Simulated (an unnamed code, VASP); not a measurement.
# Sn2Ir in two plane-wave programs

Aim: how closely do two programs agree when they are given the same cell, functional and k mesh? The cell comes out of the VASP series on this material, whose earlier steps may have relaxed, scaled or displaced it; both programs get it as it stands.

Calculated with the unnamed code; plane waves, with VASP 6.6.1 beside it; relaxation of cell and atoms at r2SCAN with rVV10.

## 1. Set-up

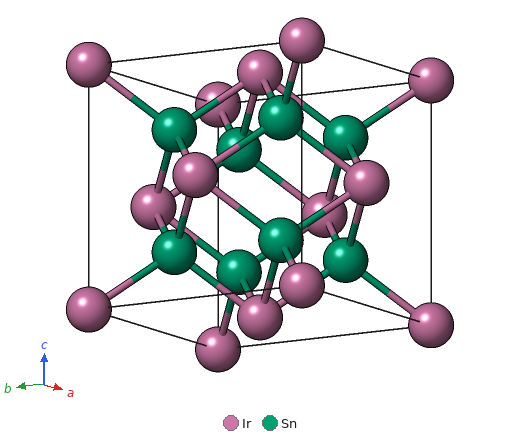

Start, viewed from a free direction; iridium pink, tin teal. This picture shows the conventional cell, with its axes. Some periodic images of atoms are drawn too.

## 2. VASP: relaxation of cell and atoms, r2SCAN with rVV10

The relaxed volume is the usual yardstick between codes: its relative difference is about their pressure difference at one cell divided by the bulk modulus.

Lines of VASP's logs that name or quote its potential files are left out.

File INCAR:

```
SYSTEM = Sn2Ir
PREC = Accurate
ENCUT = 450
EDIFF = 1E-06
NELM = 100
ISMEAR = 1
SIGMA = 0.15
LREAL = .FALSE.
ALGO = Normal
METAGGA = R2SCAN
LUSE_VDW = .TRUE.
IVDW_NL = 2
BPARAM = 11.95
CPARAM = 0.0093
LASPH = .TRUE.
NBANDS = 24
LORBIT = 11
LWAVE = .FALSE.
LCHARG = .FALSE.
KPAR = 4
IBRION = 2
NSW = 50
ISIF = 3
EDIFFG = -0.006
```

File POSCAR:

```
Sn2Ir
1.0
    0.0000000000      3.1777653907      3.1777653907
    3.1777653907      0.0000000000      3.1777653907
    3.1777653907      3.1777653907      0.0000000000
Ir Sn
1 2
Direct
    0.0000000000      0.0000000000      0.0000000000
    0.7500000000      0.7500000000      0.7500000000
    0.2500000000      0.2500000000      0.2500000000
```

File KPOINTS:

```
Automatic mesh
0
Gamma
10 10 10
0 0 0
```

The projector-augmented-wave data sets are Ir and Sn_d (PBE family, release 64).

Run with:

```sh
$ mpirun -np 4 vasp_std
```

Numbers of over 12 decimals in the logs are rounded to 6 here.

What it wrote:

```text
[banner, memory and clock lines left out]
running    4 mpi-ranks, on    1 nodes
 distrk:  each k-point on    1 cores,    4 groups
 distr:  one band on    1 cores,    1 groups

 POSCAR found type information on POSCAR IrSn
 POSCAR found :  2 types and       3 ions
|                                                                             |
|               ----> ADVICE to this user running VASP <----                  |
|                                                                             |
|     You have switched on vdW-DFT.                                           |
|     This routine was written and supplied by Jiri Klimes. We recommend      |
|     that you carefully read and cite the following publications:            |
|       J. Klimes, D.R. Bowler, A. Michelides                                 |
|          J. Phys.: Cond Matt. 22 022201 (2010)                              |
|       J. Klimes, D.R. Bowler, A. Michelides                                 |
|          Phys. Rev. B. 83, 195131 (2011)                                    |
|     and references therein.                                                 |
|                                                                             |

|                                                                             |
|               ----> ADVICE to this user running VASP <----                  |
|                                                                             |
|     You enforced a specific xc type in the INCAR file but a different       |
|     [... a line on the potential file left out ...]
|     I HOPE YOU KNOW WHAT YOU ARE DOING!                                     |
|                                                                             |

 LDA part: xc-table for (None), standard interpolation
 POSCAR, INCAR and KPOINTS ok, starting setup
 FFT: planning ... GRIDC
 FFT: planning ... GRID_SOFT
 FFT: planning ... GRID
 WAVECAR not read
 entering main loop
       N       E                     dE             d eps       ncg     rms          rms(c)
Total rVV10 correction in eV:      0.8737100    41.5464171
Total rVV10 correction in eV:      0.8737100    41.5464171
Total rVV10 correction in eV:      0.8737100    41.5464171
Total rVV10 correction in eV:      0.8737100    41.5464171
DAV:   1     0.247709768976E+03    0.24771E+03   -0.17413E+04  2304   0.220E+03
DAV:   2    -0.717550686977E+02   -0.31946E+03   -0.31099E+03  2256   0.536E+02
DAV:   3    -0.107342756654E+03   -0.35588E+02   -0.35169E+02  2808   0.171E+02
DAV:   4    -0.108388292194E+03   -0.10455E+01   -0.10446E+01  2544   0.331E+01
DAV:   5    -0.108423524162E+03   -0.35232E-01   -0.35231E-01  3336   0.564E+00    0.102E+01
Total rVV10 correction in eV:      0.8621820    41.5464171
Total rVV10 correction in eV:      0.8621820    41.5464171
Total rVV10 correction in eV:      0.8621820    41.5464171
Total rVV10 correction in eV:      0.8621820    41.5464171
DAV:   6    -0.102007608399E+03    0.64159E+01   -0.24061E+00  2608   0.219E+01    0.371E+00
Total rVV10 correction in eV:      0.8656698    41.5464171
Total rVV10 correction in eV:      0.8656698    41.5464171
Total rVV10 correction in eV:      0.8656698    41.5464171
Total rVV10 correction in eV:      0.8656698    41.5464171
DAV:   7    -0.101937301709E+03    0.70307E-01   -0.43273E-01  3144   0.546E+00    0.308E+00
Total rVV10 correction in eV:      0.8661982    41.5464171
Total rVV10 correction in eV:      0.8661982    41.5464171
Total rVV10 correction in eV:      0.8661982    41.5464171
Total rVV10 correction in eV:      0.8661982    41.5464171
DAV:   8    -0.101926901501E+03    0.10400E-01   -0.53336E-02  2344   0.216E+00    0.745E-01
Total rVV10 correction in eV:      0.8666783    41.5464171
Total rVV10 correction in eV:      0.8666783    41.5464171
Total rVV10 correction in eV:      0.8666783    41.5464171
Total rVV10 correction in eV:      0.8666783    41.5464171
DAV:   9    -0.101923255632E+03    0.36459E-02   -0.29822E-02  3096   0.143E+00    0.265E-01
Total rVV10 correction in eV:      0.8675482    41.5464171
Total rVV10 correction in eV:      0.8675482    41.5464171
Total rVV10 correction in eV:      0.8675482    41.5464171
Total rVV10 correction in eV:      0.8675482    41.5464171
DAV:  10    -0.101923739321E+03   -0.48369E-03   -0.28620E-03  2736   0.525E-01    0.706E-02
Total rVV10 correction in eV:      0.8677148    41.5464171
Total rVV10 correction in eV:      0.8677148    41.5464171
Total rVV10 correction in eV:      0.8677148    41.5464171
Total rVV10 correction in eV:      0.8677148    41.5464171
DAV:  11    -0.101923764814E+03   -0.25493E-04   -0.36682E-04  2640   0.188E-01    0.352E-02
Total rVV10 correction in eV:      0.8678075    41.5464171
Total rVV10 correction in eV:      0.8678075    41.5464171
Total rVV10 correction in eV:      0.8678075    41.5464171
Total rVV10 correction in eV:      0.8678075    41.5464171
DAV:  12    -0.101923752773E+03    0.12040E-04   -0.77316E-05  2560   0.766E-02    0.137E-02
Total rVV10 correction in eV:      0.8678092    41.5464171
Total rVV10 correction in eV:      0.8678092    41.5464171
Total rVV10 correction in eV:      0.8678092    41.5464171
Total rVV10 correction in eV:      0.8678092    41.5464171
DAV:  13    -0.101923751724E+03    0.10488E-05   -0.64878E-06  2504   0.180E-02    0.342E-03
Total rVV10 correction in eV:      0.8677964    41.5464171
Total rVV10 correction in eV:      0.8677964    41.5464171
Total rVV10 correction in eV:      0.8677964    41.5464171
Total rVV10 correction in eV:      0.8677964    41.5464171
DAV:  14    -0.101923751440E+03    0.28473E-06   -0.71817E-07  1288   0.106E-02
Total rVV10 correction in eV:      0.8677977    41.5464171
Total rVV10 correction in eV:      0.8677977    41.5464171
Total rVV10 correction in eV:      0.8677977    41.5464171
Total rVV10 correction in eV:      0.8677977    41.5464171
Total rVV10 correction in eV:      0.8677955    41.5464171
Total rVV10 correction in eV:      0.8677955    41.5464171
Total rVV10 correction in eV:      0.8677955    41.5464171
Total rVV10 correction in eV:      0.8677955    41.5464171
   1 F= -.10192375E+03 E0= -.10192296E+03  d E =-.101924E+03
 curvature:   0.00 expect dE= 0.000E+00 dE for cont linesearch  0.000E+00
 trial: gam= 0.00000 g(F)=  0.483E-43 g(S)=  0.347E-07 ort = 0.000E+00 (trialstep = 0.100E+01)
 search vector abs. value=  0.348E-07
 reached required accuracy - stopping structural energy minimisation
```

OUTCAR, selected parts (step 2):

```text
ion  position               nearest neighbor table
   1  0.000  0.000  0.000-   2 2.75   3 2.75   2 2.75   2 2.75   2 2.75   3 2.75   3 2.75   3 2.75

  LATTYP: Found a face centered cubic cell.
 ALAT       =     6.3555307814

 Subroutine GETGRP returns: Found 48 space group operations
 (whereof 48 operations were pure point group operations)

The static configuration has the point symmetry O_h .

 Found     47 irreducible k-points:

   k-points           NKPTS =     47   k-points in BZ     NKDIM =     47   number of bands    NBANDS=     24

   dimension x,y,z NGX =    32 NGY =   32 NGZ =   32
   dimension x,y,z NGXF=    64 NGYF=   64 NGZF=   64

   ENCUT  =  450.0 eV  33.07 Ry    5.75 a.u.   7.77  7.77  7.77*2*pi/ulx,y,z

   NELECT =      37.0000    total number of electrons

 k-points in reciprocal lattice and weights: Automatic mesh
   0.00000000  0.00000000  0.00000000       0.001
   0.10000000  0.00000000  0.00000000       0.008
   0.20000000  0.00000000  0.00000000       0.008
   0.30000000  0.00000000  0.00000000       0.008
   0.40000000  0.00000000  0.00000000       0.008
   0.50000000  0.00000000  0.00000000       0.004
   0.10000000  0.10000000  0.00000000       0.006
   0.20000000  0.10000000  0.00000000       0.024
   0.30000000  0.10000000  0.00000000       0.024
[...]
-0.30000000  0.40000000  0.20000000       0.024
  -0.30000000  0.50000000  0.20000000       0.012

 average (electrostatic) potential at core
       1 -53.9271       2-103.5953       3-103.5953

 E-fermi :   8.7845

 k-point     1 :       0.0000    0.0000    0.0000
  band No.  band energies     occupation
    ...
     13       4.2045      2.00000
     14       4.2045      2.00000
     15       6.5036      2.00000
     16       6.5036      2.00000
     17       6.8280      2.00000
     18      12.5299      0.00000
     19      12.5299      0.00000
     20      12.5299      0.00000
     21      12.9274      0.00000
     22      12.9274      0.00000
    ...

 k-point     2 :       0.1000    0.0000    0.0000
  band No.  band energies     occupation
    ...
     13       4.2716      2.00000
     14       4.2716      2.00000
     15       6.4561      2.00000
     16       6.4561      2.00000
     17       7.3481      2.00000
     18      10.7709     -0.00000
     19      11.7918      0.00000
     20      11.7918      0.00000
     21      13.0576      0.00000
     22      13.1957      0.00000
    ...

 k-point     3 :       0.2000    0.0000    0.0000
  band No.  band energies     occupation
    ...
     13       4.4494      2.00000
     14       4.4495      2.00000
     15       6.3628      2.00000
     16       6.3628      2.00000
     17       8.0862      2.00000
     18       9.1582     -0.00241
     19      10.8065     -0.00000
     20      10.8066     -0.00000
     21      12.5026      0.00000
     22      13.2223      0.00000
    ...

  Total        0.0008487      0.0008487      0.0008487     -0.0000000      0.0000000     -0.0000000
  in kB        0.0211861      0.0211861      0.0211861     -0.0000000      0.0000000     -0.0000000
  external PRESSURE =       0.0211861 kB  Pullay stress =       0.0000000 kB

  energy-cutoff  :      450.00
  volume of cell :       64.18
      direct lattice vectors                 reciprocal lattice vectors
     0.000000000  3.177765391  3.177765391    -0.157343271  0.157343271  0.157343271
     3.177765391  0.000000000  3.177765391     0.157343271 -0.157343271  0.157343271
     3.177765391  3.177765391  0.000000000     0.157343271  0.157343271 -0.157343271

 POSITION                                       TOTAL-FORCE (eV/Angst)
 -----------------------------------------------------------------------------------
      0.00000      0.00000      0.00000         0.000000     -0.000000     -0.000000
      4.76665      4.76665      4.76665        -0.000000     -0.000000     -0.000000
      1.58888      1.58888      1.58888        -0.000000      0.000000      0.000000
 -----------------------------------------------------------------------------------
    total drift:                               -0.000000     -0.000000      0.000000

  FREE ENERGIE OF THE ION-ELECTRON SYSTEM (eV)
  ---------------------------------------------------
  free  energy   TOTEN  =      -101.9237514397 eV

  energy  without entropy=     -101.9213910071  energy(sigma->0) =     -101.92296463

 reached required accuracy - stopping structural energy minimisation

 total charge
# of ion       s       p       d       tot
------------------------------------------
    1        0.663   0.572   7.236   8.471
    2        1.090   1.189  10.061  12.340
    3        1.090   1.189  10.061  12.340
--------------------------------------------------
tot          2.843   2.950  27.358  33.151

[... 3 further parts left out ...]
```

CONTCAR:

```
Sn2Ir
   1.00000000000000
     0.0000000000000000    3.1777653906999999    3.1777653906999999
     3.1777653906999999    0.0000000000000000    3.1777653906999999
     3.1777653906999999    3.1777653906999999    0.0000000000000000
  Ir              Sn
     1     2
Direct
     0.0000000000000000    0.0000000000000000    0.0000000000000000
     0.7500000000000000    0.7500000000000000    0.7500000000000000
     0.2500000000000000    0.2500000000000000    0.2500000000000000
```

[end of part 1 of 2]

[Lines on the potential files, build, host, timing and source positions are cut from VASP's logs without a mark.]

[Logs are printed without paths, hosts, clocks, repeated set-up lines and the standing remarks that a program may print on its own settings, such as how far it seeks lower states.]

[Hosts, paths, dates, database ids (printed as entryN), source tags and the programs' standing remarks are cut or masked in the printed files.]
